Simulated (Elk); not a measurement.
System: ThP, space group Fm-3m (No. 225).

Input file:
```
from ase.io import read
from dftd3.ase import DFTD3
from dftd4.ase import DFTD4
from ase.calculators.elk import ELK, ElkProfile

atoms = read("ThP.cif")
params = {
    'tasks': [[0]],
    'xctype': [100, 106, 131],
    'ngridk': [8, 8, 8],
    'rgkmax': 8.0,
    'gmaxvr': 14.0,
    'lmaxapw': 9,
    'lmaxo': 8,
    'nrmtscf': 1.5,
    'nempty': 8,
    'epspot': 1e-06,
    'epsengy': 1e-05,
    'maxscl': 120,
    'stype': 3,
    'swidth': 0.001837466,
    'tforce': True,
}
atoms.calc = ELK(profile=ElkProfile(command="elk", sppath="./"), directory=".", **params)
print("forces (eV/A)")
print(atoms.get_forces().round(5))
print("energy (eV)", atoms.get_potential_energy())
for name, calc in [('D3', DFTD3(method='blyp', damping='d3zero')), ('D3(BJ)', DFTD3(method='blyp', damping='d3bj')), ('D4', DFTD4(method='blyp'))]:
    copy = atoms.copy()
    copy.calc = calc
    print("dispersion", name, "energy (eV)", copy.get_potential_energy())
print("Fermi level (eV)", atoms.calc.get_fermi_level())
```

Run as:
```bash
OMP_NUM_THREADS=4 python run.py
```

How it was computed, with Elk 11.2.3 (patched build): all-electron LAPW DFT, no spin polarisation; energies at scaled volumes of the given cell, shape and fractions fixed, counted from the fit's minimum, third-order Birch-Murnaghan fit. Level: BLYP with D4.

- k mesh: 8×8×8
- occupations: Fermi–Dirac
- smearing width: 0.05 eV
- potentials: APW+lo
- program settings: rgkmax 8

Predict the energy against volume. The volume takes the values 23.71, 24.20, 24.69, 25.19, 25.68, 26.17 Å³/atom.

A third-order Birch–Murnaghan fit gives V0 = 25.09 Å³/atom, B0 = 112 GPa and B′ = 4.2. The energy is 29.56 meV/atom at volume 23.71 Å³/atom and 15.08 meV/atom at 26.17 Å³/atom; the lowest computed point is at volume 25.19 Å³/atom (0.09 meV/atom).

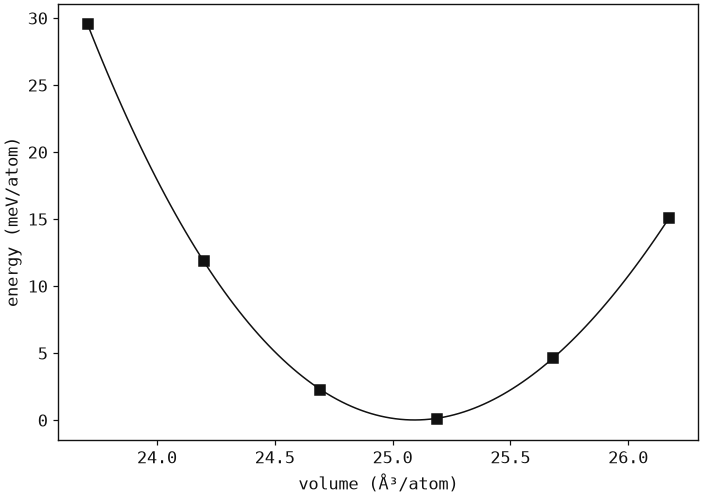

Limits of the calculation: basis light for moduli; spin-orbit coupling left out, heavy elements.

Cost: the BLYP+D4 equation of state behind this (2 atoms in its input) took 1.8 min (wall time) on 4 threads of Arm Neoverse N1. The host was shared with other jobs.
